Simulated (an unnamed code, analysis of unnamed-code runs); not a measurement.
# NaS (P6_3/mmc), nudged elastic band: V_S hop (2.1 Å) (q = +1), part 3 of 4

Wanted: path and barrier of a jump of S in NaS (P6_3/mmc) at charge +1. The case: V_S hop (2.1 Å), in a cell of 32 host atoms with 1 S taken out.

unnamed code; plane-wave PAW DFT, PBEsol; nudged elastic band between two relaxed defect structures at fixed charge in a uniform background.

So far: The starting structure; Relaxation of the start point, charge +1; Relaxation of the end point, charge +1.

## (4) Nudged elastic band, charge +1

5 movable images are laid between the ends on a pair-potential path, which keeps atoms from colliding in the first guess. Each image feels the true force across the path and a spring force along it. The highest image is set to climb to the top of the path.

This step: plane-wave PAW DFT, PBEsol; nudged elastic band between two relaxed defect structures at fixed charge in a uniform background.

File qp1_M1.neb/input.yaml:

```yaml
crystal:
  lattice:
    - [8.91764388, 0.0, 0.0]
    - [-4.45882194, 7.72290614, 0.0]
    - [0.0, 0.0, 10.06536459]
  atoms:
    - { symbol: Na, position: [-0.00010918, -0.0022214, -0.0032695] }
    - { symbol: Na, position: [0.00171608, -0.00175259, 0.49834032] }
    - { symbol: Na, position: [0.16740872, 0.34110632, 0.24969003] }
    - { symbol: Na, position: [0.33622358, 0.16292888, 0.75514933] }
    - { symbol: S, position: [0.16691373, 0.33018689, 0.63341677] }
    - { symbol: S, position: [0.32869757, 0.16797826, 0.13959605] }
    - { symbol: S, position: [0.33064691, 0.16831, 0.35280802] }
    - { symbol: S, position: [0.17042686, 0.33127677, 0.8467165] }
    - { symbol: Na, position: [0.03046232, 0.51699107, 0.01007076] }
    - { symbol: Na, position: [-0.01004896, 0.49812806, 0.50269633] }
    - { symbol: Na, position: [0.1661318, 0.83289731, 0.2470981] }
    - { symbol: Na, position: [0.33410956, 0.66524484, 0.7470883] }
    - { symbol: S, position: [0.16743442, 0.83206281, 0.63469333] }
    - { symbol: S, position: [0.32978566, 0.66845782, 0.1750948] }
    - { symbol: S, position: [0.16927922, 0.8319126, 0.84934685] }
    - { symbol: Na, position: [0.48171606, -0.0305614, 0.01063447] }
    - { symbol: Na, position: [0.50224245, 0.00861627, 0.50263838] }
    - { symbol: Na, position: [0.66197641, 0.33586435, 0.23772771] }
    - { symbol: Na, position: [0.8366765, 0.16268554, 0.75363695] }
    - { symbol: S, position: [0.66932706, 0.32988316, 0.65052648] }
    - { symbol: S, position: [0.8291476, 0.16752968, 0.14100265] }
    - { symbol: S, position: [0.83127934, 0.16853813, 0.3529685] }
    - { symbol: S, position: [0.67184793, 0.33159974, 0.86261591] }
    - { symbol: Na, position: [0.48210206, 0.51649034, 0.01375451] }
    - { symbol: Na, position: [0.50719284, 0.49230166, 0.5030524] }
    - { symbol: Na, position: [0.65725709, 0.830423, 0.24951959] }
    - { symbol: Na, position: [0.83702986, 0.66518454, 0.75608] }
    - { symbol: S, position: [0.66949867, 0.8296408, 0.63561464] }
    - { symbol: S, position: [0.82911187, 0.6672772, 0.14008842] }
    - { symbol: S, position: [0.83273904, 0.67019955, 0.35333036] }
    - { symbol: S, position: [0.66651452, 0.83105385, 0.84921491] }
total_charge: 1
basis:
  ecutwfc: 420
  xc_grid: 2
hamiltonian:
  xc: pbesol
kpoints:
  mp_grid: { grid: [1, 1, 1], shift: [0.25, 0.25, 0.25] }
magnetization:
  spin_polarized: true
  initial_magnetization: 1
  spin_locking: { lock_magnetization: hard }
scf:
  occupations: { method: fixed }
  max_iter: 80
output:
  forces: true
neb:
  images: 5
  f_tol: 0.05
  climbing: true
  initial_path: idpp
  max_iterations: 45
  order_check: false
  optimiser: fire
  final_atoms:
    - { symbol: Na, position: [0.00112198, -0.00235073, -0.00446078] }
    - { symbol: Na, position: [0.00162036, -0.00049095, 0.49749643] }
    - { symbol: Na, position: [0.16851732, 0.34212277, 0.24489652] }
[... 3 atom lines left out ...]
    - { symbol: S, position: [0.33140132, 0.17043016, 0.35443376] }
[... 1 atom line left out ...]
    - { symbol: Na, position: [-0.00914025, 0.49816543, -0.00795915] }
    - { symbol: Na, position: [0.02996726, 0.51774923, 0.48419731] }
    - { symbol: Na, position: [0.1657455, 0.83353859, 0.2476254] }
[... 2 atom lines left out ...]
    - { symbol: S, position: [0.33042954, 0.66977009, 0.31853663] }
[... 1 atom line left out ...]
    - { symbol: Na, position: [0.50072785, 0.00946897, -0.00760659] }
    - { symbol: Na, position: [0.48232879, -0.03086584, 0.48430238] }
[... 6 atom lines left out ...]
    - { symbol: Na, position: [0.50737051, 0.4922872, -0.00802978] }
    - { symbol: Na, position: [0.48286877, 0.51807198, 0.48030037] }
    - { symbol: Na, position: [0.65813813, 0.83226746, 0.24460814] }
[... 2 atom lines left out ...]
    - { symbol: S, position: [0.83066517, 0.66881367, 0.14167197] }
[... 1 atom line left out ...]
    - { symbol: S, position: [0.6693543, 0.83228748, 0.86045593] }
```

Command:

```console
$ dft run input.yaml --threads 4 --pin off --max-ram 7536MiB --backend cpu --events-out ev --progress --plain --runs-dir out
```

Numbers of over 12 decimals in the logs are rounded to 6 here.

Log:

```text
[...]
Warning: neb: disabling space-group detection — the band's intermediate images generally break the endpoint symmetry, so the full k-mesh is solved, and no spatial operation symmetrises the density, except that a semilocal band can use its path's symmetry [...]
[...]
parallel-image band execution: 4 concurrent image workers
NEB image 0
Crystal: 31 atoms, lattice volume = 693.203 Å³
Basis set: ecut = 420 eV, 13539 PW (Γ), exchange–correlation on 120×120×144 points (8 copies of the dense FFT grid, shifted against one another)
Bands: 148, of which v1, the nominal top of the filled ones, is band 117 counted from 1 (116 counted from 0)
Symmetry: 1 space group operations
k-points: 1
[...]
Starting moments: Σ|m| = 1 μB on 31 of 31 sites
[...]
SCF iter   1: F=—  HF=-36927.729105 eV  |F-HF|=—  |Δ(HF+E_count)|=         —  Δρ=3.10e-2 (↑2.73e-2 ↓3.10e-2)  dr2=2.36e1  dr2_m=6.71e-2  M=1.000 μB ∫|m|=1.025 μB  β_m=0.30  ethr=3.10e-3  ⟨swp⟩=5.0  Hψ=948  notcnv=0  defer=54
[...]
SCF iter  13: F=-36917.384480 eV  HF=-36917.384480 eV  |F-HF|=6.95e-9  |Δ(HF+E_count)|=   8.46e-8  Δρ=5.71e-7 (↑5.10e-7 ↓5.71e-7)  dr2=2.10e-8  dr2_m=7.64e-11  M=1.000 μB ∫|m|=1.062 μB  ethr=4.29e-11  ⟨swp⟩=3.0  Hψ=770  notcnv=0
SCF 1 converged in 13 iterations: F = -36917.384480 eV  dr2 = 2.10e-8
[...]
NSCF: frozen V_eff on 1 k-points
NEB image 6
SCF iter   1: F=—  HF=-36927.729228 eV  |F-HF|=—  |Δ(HF+E_count)|=         —  Δρ=3.10e-2 (↑2.73e-2 ↓3.10e-2)  dr2=2.36e1  dr2_m=6.79e-2  M=1.000 μB ∫|m|=1.025 μB  β_m=0.30  ethr=3.10e-3  ⟨swp⟩=5.0  Hψ=948  notcnv=0  defer=54
[...]
SCF iter  13: F=-36917.384536 eV  HF=-36917.384536 eV  |F-HF|=4.82e-9  |Δ(HF+E_count)|=   8.76e-8  Δρ=5.90e-7 (↑5.26e-7 ↓5.90e-7)  dr2=2.19e-8  dr2_m=8.61e-11  M=1.000 μB ∫|m|=1.063 μB  ethr=4.29e-11  ⟨swp⟩=3.0  Hψ=766  notcnv=0
SCF 2 converged in 13 iterations: F = -36917.384536 eV  dr2 = 2.19e-8
[...]
NEB end point (image 0): max|allowed force component| = 1.231e-2 eV/Å (the criterion of neb.relax_end_points is 1.000e-2)
NEB end point (image 6): max|allowed force component| = 1.553e-2 eV/Å (the criterion of neb.relax_end_points is 1.000e-2)
NEB image 1
[...]
SCF iter   1: F=—  HF=-36927.580376 eV  |F-HF|=—  |Δ(HF+E_count)|=         —  Δρ=3.09e-2 (↑2.73e-2 ↓3.09e-2)  dr2=2.34e1  dr2_m=6.65e-2  M=1.000 μB ∫|m|=1.025 μB  β_m=0.30  ethr=3.10e-3  ⟨swp⟩=5.0  Hψ=950  notcnv=0  defer=54
[...]
SCF iter  12: F=-36917.302726 eV  HF=-36917.302726 eV  |F-HF|=3.05e-8  |Δ(HF+E_count)|=   5.39e-7  Δρ=1.24e-6 (↑1.17e-6 ↓1.24e-6)  dr2=8.79e-8  dr2_m=2.22e-10  M=1.000 μB ∫|m|=1.062 μB  ethr=4.29e-11  ⟨swp⟩=2.0  Hψ=859  notcnv=0
SCF 3 converged in 12 iterations: F = -36917.302726 eV  dr2 = 8.79e-8
NEB image 2
[...]
SCF iter   1: F=—  HF=-36927.417165 eV  |F-HF|=—  |Δ(HF+E_count)|=         —  Δρ=3.09e-2 (↑2.73e-2 ↓3.09e-2)  dr2=2.33e1  dr2_m=6.60e-2  M=1.000 μB ∫|m|=1.026 μB  β_m=0.30  ethr=3.10e-3  ⟨swp⟩=5.0  Hψ=952  notcnv=0  defer=54
[...]
SCF iter  13: F=-36917.168526 eV  HF=-36917.168526 eV  |F-HF|=3.98e-9  |Δ(HF+E_count)|=   7.01e-8  Δρ=5.37e-7 (↑3.71e-7 ↓5.37e-7)  dr2=1.19e-8  dr2_m=1.63e-10  M=1.000 μB ∫|m|=1.062 μB  ethr=2.78e-11  ⟨swp⟩=2.0  Hψ=775  notcnv=0
SCF 4 converged in 13 iterations: F = -36917.168526 eV  dr2 = 1.19e-8
NEB image 3
SCF iter   1: F=—  HF=-36927.348315 eV  |F-HF|=—  |Δ(HF+E_count)|=         —  Δρ=3.09e-2 (↑2.73e-2 ↓3.09e-2)  dr2=2.33e1  dr2_m=6.59e-2  M=1.000 μB ∫|m|=1.026 μB  β_m=0.30  ethr=3.10e-3  ⟨swp⟩=5.0  Hψ=952  notcnv=0  defer=54
[...]
SCF iter  13: F=-36917.107774 eV  HF=-36917.107774 eV  |F-HF|=4.12e-9  |Δ(HF+E_count)|=   6.98e-8  Δρ=5.55e-7 (↑3.39e-7 ↓5.55e-7)  dr2=1.09e-8  dr2_m=2.20e-10  M=1.000 μB ∫|m|=1.062 μB  ethr=2.65e-11  ⟨swp⟩=2.0  Hψ=773  notcnv=0
SCF 5 converged in 13 iterations: F = -36917.107774 eV  dr2 = 1.09e-8
NEB image 4
SCF iter   1: F=—  HF=-36927.414360 eV  |F-HF|=—  |Δ(HF+E_count)|=         —  Δρ=3.09e-2 (↑2.73e-2 ↓3.09e-2)  dr2=2.33e1  dr2_m=6.62e-2  M=1.000 μB ∫|m|=1.026 μB  β_m=0.30  ethr=3.10e-3  ⟨swp⟩=5.0  Hψ=968  notcnv=0  defer=54
[...]
SCF iter  13: F=-36917.167623 eV  HF=-36917.167623 eV  |F-HF|=4.08e-9  |Δ(HF+E_count)|=   5.71e-8  Δρ=4.88e-7 (↑3.55e-7 ↓4.88e-7)  dr2=9.93e-9  dr2_m=1.05e-10  M=1.000 μB ∫|m|=1.062 μB  ethr=2.37e-11  ⟨swp⟩=2.0  Hψ=757  notcnv=0
SCF 6 converged in 13 iterations: F = -36917.167623 eV  dr2 = 9.93e-9
NEB image 5
SCF iter   1: F=—  HF=-36927.578201 eV  |F-HF|=—  |Δ(HF+E_count)|=         —  Δρ=3.09e-2 (↑2.73e-2 ↓3.09e-2)  dr2=2.34e1  dr2_m=6.68e-2  M=1.000 μB ∫|m|=1.025 μB  β_m=0.30  ethr=3.10e-3  ⟨swp⟩=5.0  Hψ=959  notcnv=0  defer=54
[...]
SCF iter  13: F=-36917.301692 eV  HF=-36917.301692 eV  |F-HF|=9.66e-9  |Δ(HF+E_count)|=   4.86e-8  Δρ=5.95e-7 (↑4.68e-7 ↓5.95e-7)  dr2=1.92e-8  dr2_m=1.53e-10  M=1.000 μB ∫|m|=1.062 μB  ethr=3.65e-11  ⟨swp⟩=2.0  Hψ=801  notcnv=0
SCF 7 converged in 13 iterations: F = -36917.301692 eV  dr2 = 1.92e-8
NEB iter   1: max|band force component| = 9.304e-1 eV/Å  barrier→ = 0.2767 eV  barrier← = 0.2768 eV  Δτ_max = 0.0148 Å  (90 SCF iters)
  M     (μB):  +1.0000  +1.0000  +1.0000  +1.0000  +1.0000  +1.0000  +1.0000
  M_abs (μB):   1.0608   1.0606   1.0606   1.0606   1.0606   1.0607   1.0610
NEB image 1
[...]
Starting moments: Σ|m| = 1 μB on 31 of 31 sites; this step starts from the density that it was given
[...]
iter 1 solved again at ethr=1.29e-7 eV; its pass at ethr=3.10e-3 eV (dr2=3.00e-4 eV) is discarded
[...]
SCF iter   7: F=-36917.309591 eV  HF=-36917.309591 eV  |F-HF|=4.77e-9  |Δ(HF+E_count)|=   6.50e-9  Δρ=6.31e-7 (↑5.50e-7 ↓6.31e-7)  dr2=1.08e-8  dr2_m=6.91e-11  M=1.000 μB ∫|m|=1.062 μB  ethr=4.29e-11  ⟨swp⟩=3.0  Hψ=644  notcnv=0
SCF 8 converged in 7 iterations: F = -36917.309591 eV  dr2 = 1.08e-8
NEB image 2
[...]
SCF iter   8: F=-36917.190465 eV  HF=-36917.190465 eV  |F-HF|=2.76e-10  |Δ(HF+E_count)|=   9.27e-9  Δρ=5.03e-7 (↑3.29e-7 ↓5.03e-7)  dr2=8.37e-9  dr2_m=1.59e-10  M=1.000 μB ∫|m|=1.062 μB  ethr=3.21e-11  ⟨swp⟩=2.0  Hψ=643  notcnv=0
SCF 9 converged in 8 iterations: F = -36917.190465 eV  dr2 = 8.37e-9
NEB image 3
[...]
SCF iter   9: F=-36917.315002 eV  HF=-36917.315002 eV  |F-HF|=3.38e-9  |Δ(HF+E_count)|=   3.49e-8  Δρ=4.34e-7 (↑3.46e-7 ↓4.34e-7)  dr2=4.80e-9  dr2_m=1.10e-10  M=1.000 μB ∫|m|=1.064 μB  ethr=1.37e-11  ⟨swp⟩=1.5  Hψ=636  notcnv=0
SCF 112 converged in 9 iterations: F = -36917.315002 eV  dr2 = 4.80e-9
NEB image 5
[...]
SCF iter   9: F=-36917.363058 eV  HF=-36917.363058 eV  |F-HF|=2.87e-9  |Δ(HF+E_count)|=   1.73e-8  Δρ=3.11e-7 (↑2.82e-7 ↓3.11e-7)  dr2=2.88e-9  dr2_m=2.39e-11  M=1.000 μB ∫|m|=1.063 μB  ethr=1.07e-11  ⟨swp⟩=1.0  Hψ=627  notcnv=0
SCF 113 converged in 9 iterations: F = -36917.363058 eV  dr2 = 2.88e-9
NEB image 1
[...]
NEB image 2
[...]
NEB image 4
[...]
NEB image 5
[...]
NEB image 3
[...]
the band table was solved once a step of the walk had ended and its energy, with any forces and stress, was formed, with the checks that follow a solve (1408 applications of the Hamiltonian). They found nothing against the state; [...]
NEB iter  23: max|band force component| = 4.147e-2 eV/Å  barrier→ = 0.0935 eV  barrier← = 0.0935 eV  CI = image 3  Δτ_max = 0.0000 Å  (45 SCF iters)
  M     (μB):  +1.0000  +1.0000  +1.0000  +1.0000  +1.0000  +1.0000  +1.0000
  M_abs (μB):   1.0608   1.0617   1.0621   1.0623   1.0621   1.0617   1.0610
NEB image 0, for a test of the images' electronic states
[...]
SCF iter  13: F=-36917.384480 eV  HF=-36917.384480 eV  |F-HF|=1.24e-10  |Δ(HF+E_count)|=  3.64e-11  Δρ=1.14e-7 (↑7.41e-8 ↓1.14e-7)  dr2=5.97e-10  dr2_m=9.05e-12  M=1.000 μB ∫|m|=1.062 μB  ethr=4.00e-12  ⟨swp⟩=1.0  Hψ=583  notcnv=0
SCF 114 converged in 13 iterations: F = -36917.384480 eV  dr2 = 5.97e-10
NEB image 3, for a test of the images' electronic states
[...]
SCF iter  10: F=-36917.290996 eV  HF=-36917.290996 eV  |F-HF|=6.75e-9  |Δ(HF+E_count)|=   6.98e-8  Δρ=4.77e-7 (↑4.47e-7 ↓4.77e-7)  dr2=9.46e-9  dr2_m=2.57e-11  M=1.000 μB ∫|m|=1.064 μB  ethr=4.29e-11  ⟨swp⟩=3.0  Hψ=738  notcnv=0
SCF 115 converged in 10 iterations: F = -36917.290996 eV  dr2 = 9.46e-9
NEB image 3, for a test of the images' electronic states
[...]
SCF iter  10: F=-36917.290996 eV  HF=-36917.290996 eV  |F-HF|=6.42e-9  |Δ(HF+E_count)|=   6.63e-8  Δρ=4.73e-7 (↑4.39e-7 ↓4.73e-7)  dr2=9.27e-9  dr2_m=2.76e-11  M=1.000 μB ∫|m|=1.064 μB  ethr=4.29e-11  ⟨swp⟩=3.0  Hψ=738  notcnv=0
SCF 116 converged in 10 iterations: F = -36917.290996 eV  dr2 = 9.27e-9
NEB image 6, for a test of the images' electronic states
[...]
SCF iter  13: F=-36917.384536 eV  HF=-36917.384536 eV  |F-HF|=1.19e-9  |Δ(HF+E_count)|=  3.20e-10  Δρ=2.30e-7 (↑8.65e-8 ↓2.30e-7)  dr2=1.96e-9  dr2_m=5.71e-11  M=1.000 μB ∫|m|=1.063 μB  ethr=5.37e-12  ⟨swp⟩=1.0  Hψ=552  notcnv=0
SCF 117 converged in 13 iterations: F = -36917.384536 eV  dr2 = 1.96e-9
electronic states of the nudged elastic band's images, tested at iteration 23, where its forces meet neb.f_tol (images are counted from 0 at the initial end point): SCFs from a neighbouring image's density for 0, 3, 6. [...]
SCF converged after 9 iterations
[...]
Magnetization: 1.0000 μB (117.0000 up, 116.0000 down)
Absolute magnetization: 1.0623 μB (∫|ρ↑−ρ↓|, with the PAW one-centre terms)
[...]
Per-site moments (μB) at R_I (Å): [(0.000778629, 1.207684), (0.000777377, 1.206679), (6.312626359968782e-5, 1.086250), [... 28 left out ...]
Free energy (F): -36917.290996 eV
[...]
Internal energy: -36917.290996 eV  (E = F + TS)
E sigma→0 (E₀):  -36917.290996 eV
Fermi energy:    3.235036 (↑ 3.213496, ↓ 3.235036) eV
[...]
--- Forces (eV/Å), atoms counted from 1 ---
  atom   1  Na     0.00076723     0.00069780     0.00056974
  atom   2  Na     0.00072579     0.00053431    -0.00056830
  atom   3  Na    -0.00095808     0.00825969    -0.00013607
  [... 5 atoms left out ...]
  atom   9  Na     0.00097962    -0.00342010    -0.00334393
  atom  10  Na     0.00072626    -0.00365409     0.00314268
  atom  11  Na     0.00242434     0.00305647    -0.00018686
  [... 2 atoms left out ...]
  atom  14  S      0.00228648     0.01738079     0.00032442
  [... 1 atom left out ...]
  atom  16  Na     0.00133820     0.00643436    -0.01090831
  atom  17  Na     0.00143144     0.00563937     0.01068882
  [... 6 atoms left out ...]
  atom  24  Na    -0.00480228     0.00001786     0.00605053
  atom  25  Na    -0.00447852     0.00033468    -0.00614361
  atom  26  Na    -0.00993561    -0.00150306     0.00009663
  [... 5 atoms left out ...]
  max |Σ_I F_I| component: 1.15e-5 eV/Å
--- Band table (eV) ---
[...]
this run last wrote the band of iteration 23 to <dir>; this run last wrote the band within `neb.f_tol` of iteration 21 to <dir>
--- NEB band (7 images, 23 band iterations, 910 SCF iterations, 46 more in tests of the images' electronic states and relaxations of end points) ---
  forward barrier  = 0.093483 eV
  backward barrier = 0.093539 eV
  climbing image's point = of an order that was not read
  energies are F+E_penalty+E_count in eV, relative to image 0
  image     s (Å)  Δ vs image 0  max|band force component| (eV/Å)     M (μB)  M_abs (μB)
      0    0.0000      0.000000                                 —    +1.0000      1.0608
      1    0.3450      0.020553                          2.387e-2    +1.0000      1.0617
      2    0.6898      0.069073                          3.821e-2    +1.0000      1.0621
  *   3    1.0321      0.093483                          1.738e-2    +1.0000      1.0623
      4    1.3696      0.069477                          4.147e-2    +1.0000      1.0621
      5    1.7095      0.021422                          2.522e-2    +1.0000      1.0617
      6    2.0495     -0.000056                                 —    +1.0000      1.0610
  climbing-image geometry (image 3):
  cell:  # Å, volume = 693.2029 Å³
    - [8.91764388, 0.0, 0.0]
    - [-4.45882194, 7.72290614, 0.0]
    - [0.0, 0.0, 10.06536459]
  atoms:
    - { symbol: Na, position: [0.000639, -0.002134, -0.006786] }
    - { symbol: Na, position: [0.001617, -0.001192, 0.501160] }
    - { symbol: Na, position: [0.162988, 0.331683, 0.247525] }
    - { symbol: Na, position: [0.337104, 0.162184, 0.746692] }
    - { symbol: S, position: [0.168134, 0.331906, 0.639525] }
    - { symbol: S, position: [0.330394, 0.169945, 0.139693] }
    - { symbol: S, position: [0.332671, 0.171153, 0.353778] }
    - { symbol: S, position: [0.170471, 0.330771, 0.852751] }
    - { symbol: Na, position: [0.020973, 0.513481, 0.013258] }
    - { symbol: Na, position: [0.019316, 0.513730, 0.481728] }
    - { symbol: Na, position: [0.158728, 0.840373, 0.247230] }
    - { symbol: Na, position: [0.333853, 0.665657, 0.747176] }
    - { symbol: S, position: [0.167847, 0.830793, 0.639798] }
    - { symbol: S, position: [0.330617, 0.672644, 0.247292] }
    - { symbol: S, position: [0.168626, 0.831609, 0.854618] }
    - { symbol: Na, position: [0.484300, -0.023365, 0.015748] }
    - { symbol: Na, position: [0.484615, -0.024911, 0.478052] }
    - { symbol: Na, position: [0.663353, 0.335899, 0.247188] }
    - { symbol: Na, position: [0.835643, 0.162874, 0.747157] }
    - { symbol: S, position: [0.668601, 0.328836, 0.641547] }
    - { symbol: S, position: [0.830646, 0.169586, 0.140593] }
    - { symbol: S, position: [0.831949, 0.170811, 0.353748] }
    - { symbol: S, position: [0.670314, 0.330370, 0.852700] }
    - { symbol: Na, position: [0.490555, 0.509607, 0.012473] }
    - { symbol: Na, position: [0.490419, 0.509754, 0.481792] }
    - { symbol: Na, position: [0.671574, 0.838288, 0.246802] }
    - { symbol: Na, position: [0.836891, 0.662438, 0.747702] }
    - { symbol: S, position: [0.668251, 0.828704, 0.641658] }
    - { symbol: S, position: [0.828983, 0.666219, 0.140542] }
    - { symbol: S, position: [0.830133, 0.668401, 0.354771] }
    - { symbol: S, position: [0.667121, 0.830948, 0.854935] }
```

Wall time 11 min (4 threads of Intel Xeon 6975P-C (Granite Rapids), shared host); peak memory 4.2 GiB; 26 min of CPU time.

Reading the cycles: dr2 is the Hartree energy of the density residual (eV), the measure of convergence; HF is the Harris–Foulkes estimate of the energy, which meets the free energy F at convergence.

Images along the path:

```tsv
image	path (Å)	energy (eV)	S14: x, y, z (Å)
0	0.000	0.0000	-0.040, 5.162, 1.762
1	0.345	0.0206	-0.043, 5.184, 1.978
2	0.690	0.0691	-0.052, 5.200, 2.219
3	1.032	0.0935	-0.051, 5.195, 2.489
4	1.370	0.0695	-0.052, 5.202, 2.755
5	1.709	0.0214	-0.044, 5.188, 2.993
6	2.049	-0.0001	-0.040, 5.173, 3.206
```

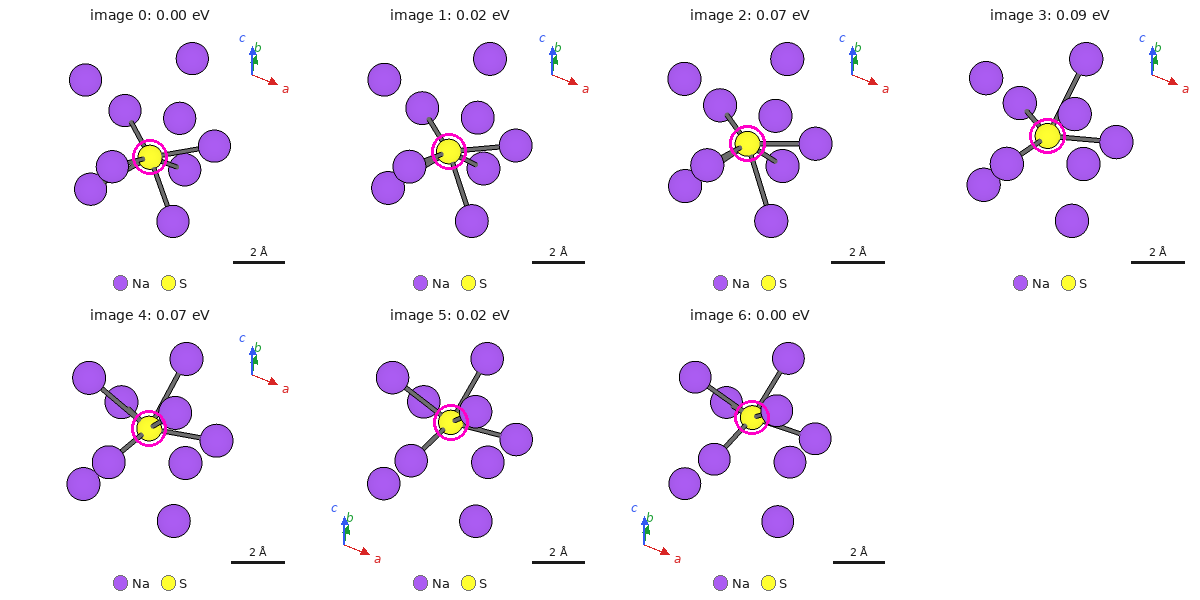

Images along the path; S14 is ringed. Bonds to atoms that aren't drawn are left out.

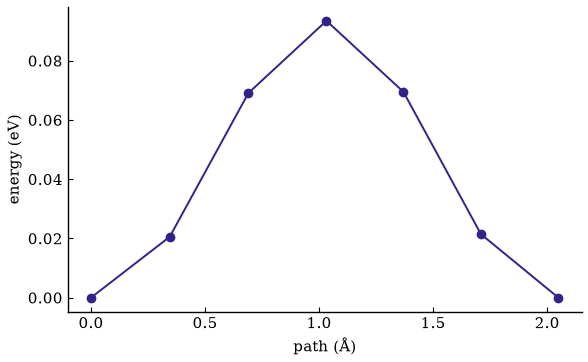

Energy along the path.

This step gave:

```
free energy                           : -36917.2910 eV
total moment                          : 1 μB
integral of the absolute spin density : 1.062 μB
spin contamination                    : 8.94e-4
barrier forward                       : 0.09348 eV
barrier backward                      : 0.09354 eV
end less start                        : -5.63e-5 eV
hop length                            : 1.444 Å
```

Track of the atom that was set to move:

```tsv
image	x (Å)	y (Å)	z (Å)	nearest neighbour	distance (Å)
0	-0.04	5.162	1.762	Na	2.635
1	-0.043	5.184	1.978	Na	2.63
2	-0.052	5.2	2.219	Na	2.618
3	-0.051	5.195	2.489	Na	2.623
4	-0.052	5.202	2.755	Na	2.618
5	-0.044	5.188	2.993	Na	2.63
6	-0.04	5.173	3.206	Na	2.635
```

The band met its tolerance of 0.05 eV/Å after 23 iterations, with image 3 on top (the start counts as 0). S14, which moves farthest between the ends, has 6 Na at 2.64 to 2.86 Å nearest at the start and 3 Na at 2.62 Å at the top.

(Part 3 of 4 ends here.)

[Logs are printed without paths, hosts, clocks, repeated set-up lines and the standing remarks that a program may print on its own settings, such as how far it seeks lower states.]

[Hosts, paths, dates, database ids (printed as entryN), source tags and the programs' standing remarks are cut or masked in the printed files.]
